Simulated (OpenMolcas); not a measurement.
# Multiconfigurational calculation, with input and output: Cd⁺

System: Cd⁺.
Method: state-averaged XMS-RASPT2, IPEA shift 0.1, closed shells 4d correlated, active space 1 electron in the shells 5s 5p 5d; RAS3 5d with at most 1 electron, basis ANO-RCC-VDZP, X2C scalar Hamiltonian, spin-orbit coupling by RASSI with atomic mean-field integrals (OpenMolcas).

Summary:

```
                                 quantity                                                                 value
                                  outcome                                                             converged
                             lowest level                                                              5s ²S₁/₂
                      first excited level                             5p ²P°₁/₂, 44,794 cm⁻¹ (measured: 44,136)
      energy of the lowest spin-free term                                                   −5591.27064 hartree
    energy of the lowest spin-orbit level                                                   −5591.27064 hartree
                CASPT2 correlation energy                                                       −0.2691 hartree
largest spread among components of a term                                                              0.7 cm⁻¹
                  lowest reference weight                                                                 0.946
                                 hardware  1 thread of Arm Neoverse V2, 24 GiB of memory available, shared host
                                wall time                                                                0.88 s
```

Remarks:

To bear in mind: extra active shells serve correlation only, their own levels not computed.

Input:
```
&GATEWAY
Coord
1

Cd 0.0 0.0 0.0
Basis=ANO-RCC-VDZP
Group=XYZ
NoMove
AngMom=0.0 0.0 0.0
AMFI
RX2C
&SEWARD
&RASSCF
FileOrb=start.orb
Symmetry=1
Spin=2
nActEl=1 0 0
Inactive=14 9
Ras2=1 3
CIRoot=1 1 1
SDav=1
CIMx=300
Iter=120 100
PrWF=0.3
OrbListing=Nothing
MaxOrb=0
Atom
>>> COPY $Project.JobIph JOBPRE
&RASSCF
FileOrb=start.orb
Symmetry=1
Spin=2
nActEl=1 0 1
Inactive=14 9
Ras2=1 3
Ras3=5 0
CIRoot=1 1 1
SDav=6
CIMx=300
Iter=120 100
PrWF=0.3
OrbListing=Nothing
MaxOrb=0
Thrs=2.0e-7 1.0e-1 5.0e-4
Atom
>>> COPY $Project.JobIph JOB001
&RASSCF
FileOrb=start.orb
Symmetry=2
Spin=2
nActEl=1 0 1
Inactive=14 9
Ras2=1 3
Ras3=5 0
CIRoot=3 3 1
SDav=3
CIMx=300
Iter=120 100
PrWF=0.3
OrbListing=Nothing
MaxOrb=0
Thrs=2.0e-7 1.0e-1 5.0e-4
Atom
>>> COPY $Project.JobIph JOB002
&RASSI
NrOfJobIphs=2 1 3
1
1 2 3
IphNames
JOB001
JOB002
EJob
SpinOrbit
DIPRint=1.0
SOCoupling=1000.0
Subsets=2
MEES
Property=10
'ANGMOM' 1 'ANGMOM' 2 'ANGMOM' 3 'MLTPL  1' 1 'MLTPL  1' 2 'MLTPL  1' 3
'AMFI' 1 'AMFI' 2 'AMFI' 3 'MLTPL  2' 6
SOProperty=3
'ANGMOM' 1 'ANGMOM' 2 'ANGMOM' 3
>>> COPY JOB001 $Project.JobIph
&CASPT2
Multistate=1 1
Frozen=9 9
IPEA=0.1
MaxIter=60
WThr=0.0 0.3 0.05
PrWF=0.5
NoMix
>>> COPY JOB002 $Project.JobIph
&CASPT2
XMultistate=3 1 2 3
Frozen=9 9
IPEA=0.1
MaxIter=60
WThr=0.0 0.3 0.05
PrWF=0.5
NoMix
```

The file start.orb holds starting orbitals from an earlier step. A driver script formed the levels outside the program, from RASSI's spin-orbit matrix and the CASPT2 energies (for multi-state variants, the effective Hamiltonian), averaged over the components of each term or state. The log and the time are those of the CASPT2 step.

Run as:
```bash
OMP_NUM_THREADS=1 MOLCAS_MEM=2252 MOLCAS_PROJECT=a pymolcas a.inp > a.log  # once for each step of the input, in one work folder
```

Output (extracts):
```
--- CASPT2 ---
Orbital specifications:
      -----------------------

      Symmetry species                           1   2
                                                ag  au
      Frozen orbitals                            9   9
      Inactive orbitals                          5   0
      Active orbitals                            6   3
      Secondary orbitals                         1  10
      Deleted orbitals                           0   0
      Number of basis functions                 21  22
Type of calculation                        SS-CASPT2
      Fock operator                              state-specific
      IPEA shift                                 0.10
      Real shift                                 0.00
      Imaginary shift                            0.00
      The input orbitals will be transformed to quasi-canonical
Reference energy:       -5591.0015528616
      E2 (Non-variational):      -0.2690919379
      E2 (Variational):          -0.2690919405
      Total energy:           -5591.2706448021
      Residual norm:              0.0000001631
      Reference weight:           0.94563
      Contributions to the CASPT2 correlation energy
      Active & Virtual Only:         -0.0000000000
      One Inactive Excited:          -0.0340052786
      Two Inactive Excited:          -0.2350866593
::    CASPT2 Root  1     Total energy:  -5591.27064480
--- CASPT2 ---
Orbital specifications:
      -----------------------

      Symmetry species                           1   2
                                                ag  au
      Frozen orbitals                            9   9
      Inactive orbitals                          5   0
      Active orbitals                            6   3
      Secondary orbitals                         1  10
      Deleted orbitals                           0   0
      Number of basis functions                 21  22
Type of calculation                        XMS-CASPT2
      Fock operator                              state-average
      IPEA shift                                 0.10
      Real shift                                 0.00
      Imaginary shift                            0.00
      The input orbitals will be transformed to quasi-canonical
      The input states will be rotated to diagonalize the Fock operator
Reference energy:       -5590.8092197955
      E2 (Non-variational):      -0.2516257311
      E2 (Variational):          -0.2516257279
      Total energy:           -5591.0608455234
      Residual norm:              0.0000001577
      Reference weight:           0.95003
      Contributions to the CASPT2 correlation energy
      Active & Virtual Only:         -0.0000000000
      One Inactive Excited:          -0.0180826031
      Two Inactive Excited:          -0.2335431280
Reference energy:       -5590.8092197955
      E2 (Non-variational):      -0.2516227559
      E2 (Variational):          -0.2516227527
      Total energy:           -5591.0608425482
      Residual norm:              0.0000001577
      Reference weight:           0.95003
      Contributions to the CASPT2 correlation energy
      Active & Virtual Only:         -0.0000000000
      One Inactive Excited:          -0.0180841052
      Two Inactive Excited:          -0.2335386507
::    XMS-CASPT2 Root  1     Total energy:  -5591.06084552
::    XMS-CASPT2 Root  2     Total energy:  -5591.06084269
::    XMS-CASPT2 Root  3     Total energy:  -5591.06084255
```

Spin-orbit levels, grouped by J and assigned:

```tsv
Configuration	Level	E (cm⁻¹)	LS purity (%)	Landé g
5s	²S₁/₂	0	100	2.002
5p	²P°₁/₂	44,790	100	0.666
5p	²P°₃/₂	46,670	100	1.334
```

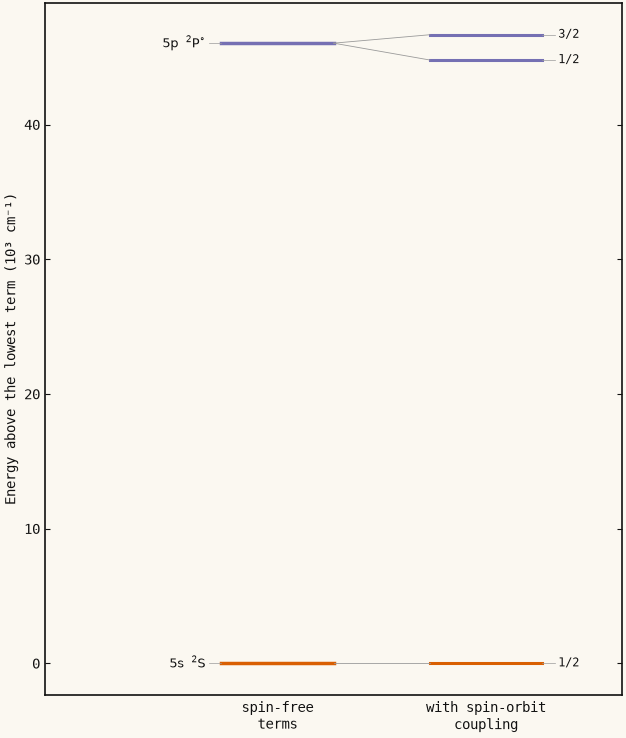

Terms of Cd⁺ without and with spin-orbit coupling; numbers at the right are J. 5s ²S (at 0) gives the one level J = 1/2; 5p ²P° (at 46,000 cm⁻¹) splits over 1,880 cm⁻¹ into J = 1/2, 3/2 from the bottom up (normal). The ground level lies 0 below the lowest term.
